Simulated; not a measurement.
# AlH3O (triplet): PBE, r2SCAN, PBE0 over a scan of the distance Al1–H4 along a hydrogen transfer, cc-pVDZ, part 2 of 3

Gaussian basis; cc-pVDZ, all electrons in the functionals. The steps go on from the part before.

## (15) r2SCAN, 1.905 Å

in.yaml reads:

```yaml
crystal:
  periodic: [false, false, false]
  atoms:
    - {symbol: Al, position_ang: [-1.161960, 0.000000, 0.000000]}
    - {symbol: H, position_ang: [-1.954884, 1.373384, 0.000000]}
    - {symbol: H, position_ang: [-1.954884, -1.373384, 0.000000]}
    - {symbol: H, position_ang: [0.743040, 0.000000, 0.000000]}
    - {symbol: O, position_ang: [2.159040, 0.000000, 0.000000]}
basis:
  gaussian: {orbitals: cc-pVDZ}
magnetization: {spin_polarized: true, initial_magnetization: 2}
hamiltonian: {xc: {name: r2SCAN}}
output: {forces: true}
```

On the command line:

```sh
> dft run in.yaml --threads 1 --pin off --events-out ev --progress --plain --max-ram 2393MiB
```

Log:

```text
Functional definition: r2SCAN
  name "r2SCAN"
  cite "Furness, Kaplan, Ning, Perdew & Sun, J. Phys. Chem. Lett. 11, 8208 (2020) doi:10.1021/acs.jpclett.0c02405"
  cite "Furness, Kaplan, Ning, Perdew & Sun, J. Phys. Chem. Lett. 11, 9248 (2020) doi:10.1021/acs.jpclett.0c03077"
  parent r2scan
  parameter k0 = 0.174
  parameter k1 = 0.065
  parameter a1 = 4.9479
  exchange = r2scan_x(k0 = k0, k1 = k1, a1 = a1)
  correlation = r2scan_c
562 factors; their error is unknown
mean field evaluation 1: about -8684.0030 eV, gradient 1.8e1 eV
mean field evaluation 2: about -8622.5196 eV, gradient 7.6e1 eV
mean field evaluation 4: about -8685.6198 eV, gradient 4.3e0 eV
mean field evaluation 8: about -8685.7856 eV, gradient 9.1e-2 eV
mean field evaluation 16: about -8685.7550 eV, gradient 3.2e-5 eV
mean field evaluation 32: about -8685.7559 eV, gradient 3.0e-2 eV
mean field evaluation 64: about -8685.7564 eV, gradient 2.9e-1 eV
mean field -8685.75815007 eV, -319.1957245968 hartree, gradient 2.4e-6 eV, S^2 2.014642; 3 other end points of the search recorded, 0 dependent functions left out
the calculation of the forces begins
reference -8685.75816449 eV, -319.1957251267 hartree; 13, 11 occupied and 34, 36 virtual orbitals, 562 factors
Total energy: -8685.75816449 eV, -319.1957251267 hartree
Atom 0 at    -1.161960     0.000000     0.000000 Å, force     0.770359     0.000000    -0.000000 eV/Å
Atom 1 at    -1.954884     1.373384     0.000000 Å, force     0.046458     0.142580     0.000000 eV/Å
Atom 2 at    -1.954884    -1.373384     0.000000 Å, force     0.046458    -0.142580     0.000000 eV/Å
Atom 3 at     0.743040     0.000000     0.000000 Å, force     0.757821    -0.000000    -0.000000 eV/Å
Atom 4 at     2.159040     0.000000     0.000000 Å, force    -1.621096    -0.000000     0.000000 eV/Å
Dipole moment:    -0.486409     0.000000    -0.000000 e Å
```

Wall time 30 s (1 thread of Arm Neoverse V1, shared host).

From the report: ⟨S²⟩ of the determinant 2.015 (pure triplet: 2.00).

From 1.586 Å: -1.7 kcal/mol.

## (16) r2SCAN, 2.012 Å

in.yaml reads:

```yaml
crystal:
  periodic: [false, false, false]
  atoms:
    - {symbol: Al, position_ang: [-1.164304, 0.000000, 0.000000]}
    - {symbol: H, position_ang: [-1.957228, 1.373384, 0.000000]}
    - {symbol: H, position_ang: [-1.957228, -1.373384, 0.000000]}
    - {symbol: H, position_ang: [0.847696, 0.000000, 0.000000]}
    - {symbol: O, position_ang: [2.156696, 0.000000, 0.000000]}
basis:
  gaussian: {orbitals: cc-pVDZ}
magnetization: {spin_polarized: true, initial_magnetization: 2}
hamiltonian: {xc: {name: r2SCAN}}
```

The command is unchanged.

Log, cut to the lines that bear on the results:

```text
Functional definition: r2SCAN
  name "r2SCAN"
  cite "Furness, Kaplan, Ning, Perdew & Sun, J. Phys. Chem. Lett. 11, 8208 (2020) doi:10.1021/acs.jpclett.0c02405"
  cite "Furness, Kaplan, Ning, Perdew & Sun, J. Phys. Chem. Lett. 11, 9248 (2020) doi:10.1021/acs.jpclett.0c03077"
  parent r2scan
[...]
562 factors; their error is unknown
[...]
mean field -8685.89395266 eV, -319.2007152499 hartree, gradient 1.5e-6 eV, S^2 2.013508; 3 other end points of the search recorded, 0 dependent functions left out
reference -8685.89396714 eV, -319.2007157821 hartree; 13, 11 occupied and 34, 36 virtual orbitals, 562 factors
Total energy: -8685.89396714 eV, -319.2007157821 hartree
```

Run time: 27 s. Hardware: 1 thread of Arm Neoverse V1, shared host.

From the report: ⟨S²⟩ of the determinant 2.014 (pure triplet: 2.00).

From 1.586 Å: -4.8 kcal/mol.

## (17) r2SCAN, 2.118 Å

in.yaml reads:

```yaml
crystal:
  periodic: [false, false, false]
  atoms:
    - {symbol: Al, position_ang: [-1.166627, 0.000000, 0.000000]}
    - {symbol: H, position_ang: [-1.959551, 1.373384, 0.000000]}
    - {symbol: H, position_ang: [-1.959550, -1.373384, 0.000000]}
    - {symbol: H, position_ang: [0.951373, 0.000000, 0.000000]}
    - {symbol: O, position_ang: [2.154373, 0.000000, 0.000000]}
basis:
  gaussian: {orbitals: cc-pVDZ}
magnetization: {spin_polarized: true, initial_magnetization: 2}
hamiltonian: {xc: {name: r2SCAN}}
```

Launched as before.

Log, cut to the lines that bear on the results:

```text
Functional definition: r2SCAN
  name "r2SCAN"
  cite "Furness, Kaplan, Ning, Perdew & Sun, J. Phys. Chem. Lett. 11, 8208 (2020) doi:10.1021/acs.jpclett.0c02405"
  cite "Furness, Kaplan, Ning, Perdew & Sun, J. Phys. Chem. Lett. 11, 9248 (2020) doi:10.1021/acs.jpclett.0c03077"
  parent r2scan
[...]
562 factors; their error is unknown
[...]
mean field -8686.12749454 eV, -319.2092977557 hartree, gradient 5.4e-6 eV, S^2 2.010137; 4 other end points of the search recorded, 0 dependent functions left out
reference -8686.12750908 eV, -319.2092982901 hartree; 13, 11 occupied and 34, 36 virtual orbitals, 562 factors
Total energy: -8686.12750908 eV, -319.2092982901 hartree
```

Run time: 34 s. Hardware: 1 thread of Arm Neoverse V1, shared host.

From the report: ⟨S²⟩ of the determinant 2.010 (pure triplet: 2.00).

From 1.586 Å: -10.2 kcal/mol.

## (18) r2SCAN, 2.225 Å

in.yaml reads:

```yaml
crystal:
  periodic: [false, false, false]
  atoms:
    - {symbol: Al, position_ang: [-1.168971, 0.000000, 0.000000]}
    - {symbol: H, position_ang: [-1.961895, 1.373384, 0.000000]}
    - {symbol: H, position_ang: [-1.961895, -1.373384, 0.000000]}
    - {symbol: H, position_ang: [1.056029, 0.000000, 0.000000]}
    - {symbol: O, position_ang: [2.152029, 0.000000, 0.000000]}
basis:
  gaussian: {orbitals: cc-pVDZ}
magnetization: {spin_polarized: true, initial_magnetization: 2}
hamiltonian: {xc: {name: r2SCAN}}
```

The command is unchanged.

Log, cut to the lines that bear on the results:

```text
Functional definition: r2SCAN
  name "r2SCAN"
  cite "Furness, Kaplan, Ning, Perdew & Sun, J. Phys. Chem. Lett. 11, 8208 (2020) doi:10.1021/acs.jpclett.0c02405"
  cite "Furness, Kaplan, Ning, Perdew & Sun, J. Phys. Chem. Lett. 11, 9248 (2020) doi:10.1021/acs.jpclett.0c03077"
  parent r2scan
[...]
562 factors; their error is unknown
[...]
mean field -8686.38429667 eV, -319.2187350599 hartree, gradient 9.7e-6 eV, S^2 2.007271; 4 other end points of the search recorded, 0 dependent functions left out
reference -8686.38431128 eV, -319.2187355967 hartree; 13, 11 occupied and 34, 36 virtual orbitals, 562 factors
Total energy: -8686.38431128 eV, -319.2187355967 hartree
```

Wall time 40 s (1 thread of Arm Neoverse V1, shared host).

From the report: ⟨S²⟩ of the determinant 2.007 (pure triplet: 2.00).

From 1.586 Å: -16.1 kcal/mol.

## (19) r2SCAN, 2.331 Å

in.yaml reads:

```yaml
crystal:
  periodic: [false, false, false]
  atoms:
    - {symbol: Al, position_ang: [-1.171294, 0.000000, 0.000000]}
    - {symbol: H, position_ang: [-1.964217, 1.373384, 0.000000]}
    - {symbol: H, position_ang: [-1.964217, -1.373384, 0.000000]}
    - {symbol: H, position_ang: [1.159706, 0.000000, 0.000000]}
    - {symbol: O, position_ang: [2.149706, 0.000000, 0.000000]}
basis:
  gaussian: {orbitals: cc-pVDZ}
magnetization: {spin_polarized: true, initial_magnetization: 2}
hamiltonian: {xc: {name: r2SCAN}}
```

The command is unchanged.

Log, cut to the lines that bear on the results:

```text
Functional definition: r2SCAN
  name "r2SCAN"
  cite "Furness, Kaplan, Ning, Perdew & Sun, J. Phys. Chem. Lett. 11, 8208 (2020) doi:10.1021/acs.jpclett.0c02405"
  cite "Furness, Kaplan, Ning, Perdew & Sun, J. Phys. Chem. Lett. 11, 9248 (2020) doi:10.1021/acs.jpclett.0c03077"
  parent r2scan
[...]
562 factors; their error is unknown
[...]
mean field -8686.49108245 eV, -319.2226593648 hartree, gradient 5.7e-6 eV, S^2 2.005746; 1 other end points of the search recorded, 0 dependent functions left out
reference -8686.49109712 eV, -319.2226599039 hartree; 13, 11 occupied and 34, 36 virtual orbitals, 562 factors
Total energy: -8686.49109712 eV, -319.2226599039 hartree
```

Wall time 10 s (1 thread of Arm Neoverse V1, shared host).

From the report: ⟨S²⟩ of the determinant 2.006 (pure triplet: 2.00).

From 1.586 Å: -18.6 kcal/mol.

## (20) PBE0, 1.475 Å

in.yaml reads:

```yaml
crystal:
  periodic: [false, false, false]
  atoms:
    - {symbol: Al, position_ang: [-1.152539, 0.000000, 0.000000]}
    - {symbol: H, position_ang: [-1.945463, 1.373384, 0.000000]}
    - {symbol: H, position_ang: [-1.945463, -1.373384, 0.000000]}
    - {symbol: H, position_ang: [0.322461, 0.000000, 0.000000]}
    - {symbol: O, position_ang: [2.168461, 0.000000, 0.000000]}
basis:
  gaussian: {orbitals: cc-pVDZ}
magnetization: {spin_polarized: true, initial_magnetization: 2}
hamiltonian: {xc: {name: PBE0}}
output: {orbitals: {seedname: orbitals}}
```

Launched as before.

Log, cut to the lines that bear on the results:

```text
Functional definition: PBE0
  name "PBE0"
  cite "Adamo & Barone, J. Chem. Phys. 110, 6158 (1999) doi:10.1063/1.478522"
  cite "Perdew, Burke & Ernzerhof, Phys. Rev. Lett. 77, 3865 (1996) doi:10.1103/PhysRevLett.77.3865"
  parent pbe
[...]
435 factors; integrals over basis functions are off by at most 1.1e-3 eV
[...]
mean field -8682.01623830 eV, -319.0582118756 hartree, gradient 2.8e-6 eV, S^2 2.003979; 3 other end points of the search recorded, 0 dependent functions left out
reference -8682.01626618 eV, -319.0582129001 hartree; 13, 11 occupied and 34, 36 virtual orbitals, 435 factors
Total energy: -8682.01626618 eV, -319.0582129001 hartree
```

Wall time 12 s (1 thread of Arm Neoverse V1, shared host).

From the report: ⟨S²⟩ of the determinant 2.004 (pure triplet: 2.00).

## (21) PBE0, 1.586 Å

in.yaml reads:

```yaml
crystal:
  periodic: [false, false, false]
  atoms:
    - {symbol: Al, position_ang: [-1.154968, 0.000000, 0.000000]}
    - {symbol: H, position_ang: [-1.947891, 1.373384, 0.000000]}
    - {symbol: H, position_ang: [-1.947891, -1.373384, 0.000000]}
    - {symbol: H, position_ang: [0.430880, 0.000000, 0.000000]}
    - {symbol: O, position_ang: [2.166032, 0.000000, 0.000000]}
basis:
  gaussian: {orbitals: cc-pVDZ}
magnetization: {spin_polarized: true, initial_magnetization: 2}
hamiltonian: {xc: {name: PBE0}}
output: {forces: true, orbitals: {seedname: orbitals}}
```

The command is unchanged.

Log:

```text
Functional definition: PBE0
  name "PBE0"
  cite "Adamo & Barone, J. Chem. Phys. 110, 6158 (1999) doi:10.1063/1.478522"
  cite "Perdew, Burke & Ernzerhof, Phys. Rev. Lett. 77, 3865 (1996) doi:10.1103/PhysRevLett.77.3865"
  parent pbe
  parameter a = 0.25
  parameter kappa = 0.804
  parameter beta = 0.06672455060314922
  exchange = (1 - a)*pbe_x(kappa = kappa, mu = beta*pi^2/3) + a*exact_x
  correlation = pbe_c(beta = beta)
435 factors; integrals over basis functions are off by at most 1.2e-3 eV
mean field evaluation 1: about -8680.9718 eV, gradient 1.3e1 eV
mean field evaluation 2: about -8681.0484 eV, gradient 1.6e1 eV
mean field evaluation 4: about -8682.1160 eV, gradient 5.0e-1 eV
mean field evaluation 8: about -8682.1513 eV, gradient 2.4e-2 eV
mean field evaluation 16: about -8682.1513 eV, gradient 2.0e-5 eV
mean field evaluation 32: about -8682.1513 eV, gradient 5.1e-3 eV
mean field evaluation 64: about -8682.1522 eV, gradient 2.6e-1 eV
mean field -8682.15232220 eV, -319.0632128666 hartree, gradient 1.9e-10 eV, S^2 2.005647; 3 other end points of the search recorded, 0 dependent functions left out
the calculation of the forces begins
reference -8682.15234995 eV, -319.0632138866 hartree; 13, 11 occupied and 34, 36 virtual orbitals, 435 factors
Total energy: -8682.15234995 eV, -319.0632138866 hartree
Atom 0 at    -1.154968     0.000000     0.000000 Å, force    -0.446774    -0.000000    -0.000000 eV/Å
Atom 1 at    -1.947891     1.373384     0.000000 Å, force    -0.011794     0.128644     0.000000 eV/Å
Atom 2 at    -1.947891    -1.373384     0.000000 Å, force    -0.011794    -0.128644     0.000000 eV/Å
Atom 3 at     0.430880     0.000000     0.000000 Å, force     0.496944    -0.000000    -0.000000 eV/Å
Atom 4 at     2.166032     0.000000     0.000000 Å, force    -0.026582    -0.000000     0.000000 eV/Å
Dipole moment:    -0.228835     0.000000    -0.000000 e Å
```

Wall time 19 s (1 thread of Arm Neoverse V1, shared host).

From the report: ⟨S²⟩ of the determinant 2.006 (pure triplet: 2.00).

## (22) PBE0, 1.692 Å

in.yaml reads:

```yaml
crystal:
  periodic: [false, false, false]
  atoms:
    - {symbol: Al, position_ang: [-1.157293, 0.000000, 0.000000]}
    - {symbol: H, position_ang: [-1.950217, 1.373384, 0.000000]}
    - {symbol: H, position_ang: [-1.950217, -1.373384, 0.000000]}
    - {symbol: H, position_ang: [0.534707, 0.000000, 0.000000]}
    - {symbol: O, position_ang: [2.163707, 0.000000, 0.000000]}
basis:
  gaussian: {orbitals: cc-pVDZ}
magnetization: {spin_polarized: true, initial_magnetization: 2}
hamiltonian: {xc: {name: PBE0}}
output: {forces: true, orbitals: {seedname: orbitals}}
```

Launched as before.

Log:

```text
Functional definition: PBE0
  name "PBE0"
  cite "Adamo & Barone, J. Chem. Phys. 110, 6158 (1999) doi:10.1063/1.478522"
  cite "Perdew, Burke & Ernzerhof, Phys. Rev. Lett. 77, 3865 (1996) doi:10.1103/PhysRevLett.77.3865"
  parent pbe
  parameter a = 0.25
  parameter kappa = 0.804
  parameter beta = 0.06672455060314922
  exchange = (1 - a)*pbe_x(kappa = kappa, mu = beta*pi^2/3) + a*exact_x
  correlation = pbe_c(beta = beta)
435 factors; integrals over basis functions are off by at most 1.5e-3 eV
mean field evaluation 1: about -8680.7434 eV, gradient 1.5e1 eV
mean field evaluation 2: about -8680.2702 eV, gradient 2.0e1 eV
mean field evaluation 4: about -8682.1223 eV, gradient 6.9e-1 eV
mean field evaluation 8: about -8682.1588 eV, gradient 3.3e-2 eV
mean field evaluation 16: about -8682.1588 eV, gradient 2.7e-5 eV
mean field evaluation 32: about -8682.1588 eV, gradient 1.5e-3 eV
mean field evaluation 64: about -8682.1592 eV, gradient 2.6e-1 eV
mean field -8682.15935536 eV, -319.0634713303 hartree, gradient 7.4e-12 eV, S^2 2.008623; 3 other end points of the search recorded, 0 dependent functions left out
the calculation of the forces begins
reference -8682.15938307 eV, -319.0634723488 hartree; 13, 11 occupied and 34, 36 virtual orbitals, 435 factors
Total energy: -8682.15938307 eV, -319.0634723488 hartree
Atom 0 at    -1.157293     0.000000     0.000000 Å, force     0.449555     0.000000     0.000000 eV/Å
Atom 1 at    -1.950217     1.373384     0.000000 Å, force     0.017981     0.133286     0.000000 eV/Å
Atom 2 at    -1.950217    -1.373384     0.000000 Å, force     0.017981    -0.133286    -0.000000 eV/Å
Atom 3 at     0.534707     0.000000     0.000000 Å, force    -0.237710    -0.000000    -0.000000 eV/Å
Atom 4 at     2.163707     0.000000     0.000000 Å, force    -0.247807     0.000000    -0.000000 eV/Å
Dipole moment:    -0.318540     0.000000    -0.000000 e Å
```

Run time: 23 s. Hardware: 1 thread of Arm Neoverse V1, shared host.

From the report: ⟨S²⟩ of the determinant 2.009 (pure triplet: 2.00).

From 1.586 Å: -0.2 kcal/mol.

## (23) PBE0, 1.799 Å

in.yaml reads:

```yaml
crystal:
  periodic: [false, false, false]
  atoms:
    - {symbol: Al, position_ang: [-1.159638, 0.000000, 0.000000]}
    - {symbol: H, position_ang: [-1.952561, 1.373384, 0.000000]}
    - {symbol: H, position_ang: [-1.952561, -1.373384, 0.000000]}
    - {symbol: H, position_ang: [0.639362, 0.000000, 0.000000]}
    - {symbol: O, position_ang: [2.161362, 0.000000, 0.000000]}
basis:
  gaussian: {orbitals: cc-pVDZ}
magnetization: {spin_polarized: true, initial_magnetization: 2}
hamiltonian: {xc: {name: PBE0}}
output: {orbitals: {seedname: orbitals}}
```

Same command.

Log, cut to the lines that bear on the results:

```text
Functional definition: PBE0
  name "PBE0"
  cite "Adamo & Barone, J. Chem. Phys. 110, 6158 (1999) doi:10.1063/1.478522"
  cite "Perdew, Burke & Ernzerhof, Phys. Rev. Lett. 77, 3865 (1996) doi:10.1103/PhysRevLett.77.3865"
  parent pbe
[...]
435 factors; integrals over basis functions are off by at most 1.8e-3 eV
[...]
mean field -8682.12861178 eV, -319.0623415249 hartree, gradient 7.6e-6 eV, S^2 2.013028; 2 other end points of the search recorded, 0 dependent functions left out
reference -8682.12863982 eV, -319.0623425551 hartree; 13, 11 occupied and 34, 36 virtual orbitals, 435 factors
Total energy: -8682.12863982 eV, -319.0623425551 hartree
```

Run time: 13 s. Hardware: 1 thread of Arm Neoverse V1, shared host.

From the report: ⟨S²⟩ of the determinant 2.013 (pure triplet: 2.00).

From 1.586 Å: +0.5 kcal/mol.

The fields below are evaluated on a grid from the run's orbitals.

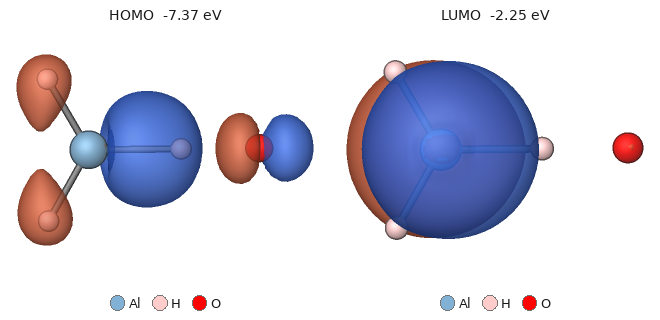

PBE0/cc-pVDZ orbitals (alpha spin) near the gap, drawn at the value that encloses 70 % of each; the two colours are the two signs.

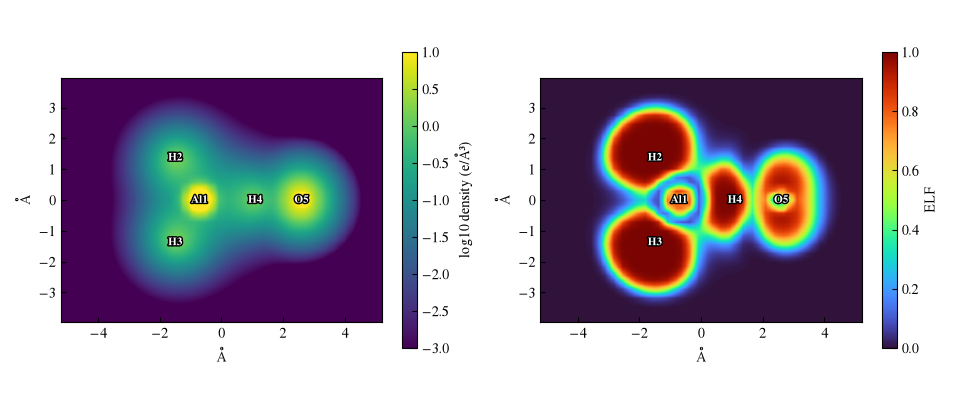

Density (left) and ELF (right) in a plane through or near 5 of the atoms.

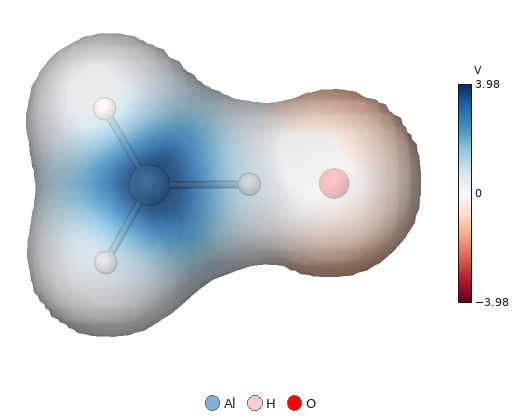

The potential that a unit positive charge feels on the 0.002 e/bohr³ surface, from -1.27 V near O5 to 3.98 V near Al1.

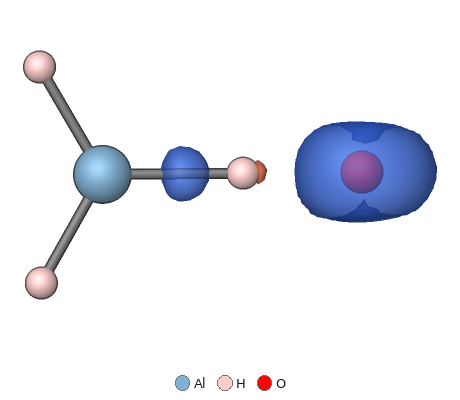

Spin density at ±0.1 e/Å³ (alpha excess blue, beta excess red).

## (24) PBE0, 1.905 Å

in.yaml reads:

```yaml
crystal:
  periodic: [false, false, false]
  atoms:
    - {symbol: Al, position_ang: [-1.161960, 0.000000, 0.000000]}
    - {symbol: H, position_ang: [-1.954884, 1.373384, 0.000000]}
    - {symbol: H, position_ang: [-1.954884, -1.373384, 0.000000]}
    - {symbol: H, position_ang: [0.743040, 0.000000, 0.000000]}
    - {symbol: O, position_ang: [2.159040, 0.000000, 0.000000]}
basis:
  gaussian: {orbitals: cc-pVDZ}
magnetization: {spin_polarized: true, initial_magnetization: 2}
hamiltonian: {xc: {name: PBE0}}
output: {forces: true, orbitals: {seedname: orbitals}}
```

Launched as before.

Log:

```text
Functional definition: PBE0
  name "PBE0"
  cite "Adamo & Barone, J. Chem. Phys. 110, 6158 (1999) doi:10.1063/1.478522"
  cite "Perdew, Burke & Ernzerhof, Phys. Rev. Lett. 77, 3865 (1996) doi:10.1103/PhysRevLett.77.3865"
  parent pbe
  parameter a = 0.25
  parameter kappa = 0.804
  parameter beta = 0.06672455060314922
  exchange = (1 - a)*pbe_x(kappa = kappa, mu = beta*pi^2/3) + a*exact_x
  correlation = pbe_c(beta = beta)
437 factors; integrals over basis functions are off by at most 1.8e-3 eV
mean field evaluation 1: about -8680.5340 eV, gradient 1.7e1 eV
mean field evaluation 2: about -8675.9399 eV, gradient 3.5e1 eV
mean field evaluation 4: about -8682.0941 eV, gradient 1.2e0 eV
mean field evaluation 8: about -8682.1412 eV, gradient 2.0e-2 eV
mean field evaluation 16: about -8682.1413 eV, gradient 6.5e-5 eV
mean field evaluation 32: about -8682.1410 eV, gradient 2.6e-1 eV
mean field evaluation 64: about -8682.1418 eV, gradient 2.6e-6 eV
mean field -8682.14178617 eV, -319.0628256747 hartree, gradient 1.0e-10 eV, S^2 2.016600; 3 other end points of the search recorded, 0 dependent functions left out
the calculation of the forces begins
reference -8682.14181438 eV, -319.0628267115 hartree; 13, 11 occupied and 34, 36 virtual orbitals, 437 factors
Total energy: -8682.14181438 eV, -319.0628267115 hartree
Atom 0 at    -1.161960     0.000000     0.000000 Å, force     0.821434     0.000000     0.000000 eV/Å
Atom 1 at    -1.954884     1.373384     0.000000 Å, force     0.040397     0.167314     0.000000 eV/Å
Atom 2 at    -1.954884    -1.373384     0.000000 Å, force     0.040397    -0.167314    -0.000000 eV/Å
Atom 3 at     0.743040     0.000000     0.000000 Å, force     0.561125    -0.000000    -0.000000 eV/Å
Atom 4 at     2.159040     0.000000     0.000000 Å, force    -1.463352    -0.000000     0.000000 eV/Å
Dipole moment:    -0.463476     0.000000    -0.000000 e Å
```

Wall time 21 s (1 thread of Arm Neoverse V1, shared host).

From the report: ⟨S²⟩ of the determinant 2.017 (pure triplet: 2.00).

From 1.586 Å: +0.2 kcal/mol.

## (25) PBE0, 2.012 Å

in.yaml reads:

```yaml
crystal:
  periodic: [false, false, false]
  atoms:
    - {symbol: Al, position_ang: [-1.164304, 0.000000, 0.000000]}
    - {symbol: H, position_ang: [-1.957228, 1.373384, 0.000000]}
    - {symbol: H, position_ang: [-1.957228, -1.373384, 0.000000]}
    - {symbol: H, position_ang: [0.847696, 0.000000, 0.000000]}
    - {symbol: O, position_ang: [2.156696, 0.000000, 0.000000]}
basis:
  gaussian: {orbitals: cc-pVDZ}
magnetization: {spin_polarized: true, initial_magnetization: 2}
hamiltonian: {xc: {name: PBE0}}
output: {orbitals: {seedname: orbitals}}
```

Launched as before.

Log, cut to the lines that bear on the results:

```text
Functional definition: PBE0
  name "PBE0"
  cite "Adamo & Barone, J. Chem. Phys. 110, 6158 (1999) doi:10.1063/1.478522"
  cite "Perdew, Burke & Ernzerhof, Phys. Rev. Lett. 77, 3865 (1996) doi:10.1103/PhysRevLett.77.3865"
  parent pbe
[...]
439 factors; integrals over basis functions are off by at most 1.4e-3 eV
[...]
mean field -8682.26509253 eV, -319.0673570998 hartree, gradient 5.9e-6 eV, S^2 2.015292; 2 other end points of the search recorded, 0 dependent functions left out
reference -8682.26512103 eV, -319.0673581473 hartree; 13, 11 occupied and 34, 36 virtual orbitals, 439 factors
Total energy: -8682.26512103 eV, -319.0673581473 hartree
```

Run time: 15 s. Hardware: 1 thread of Arm Neoverse V1, shared host.

From the report: ⟨S²⟩ of the determinant 2.015 (pure triplet: 2.00).

From 1.586 Å: -2.6 kcal/mol.

(Continued in part 3 of 3.)
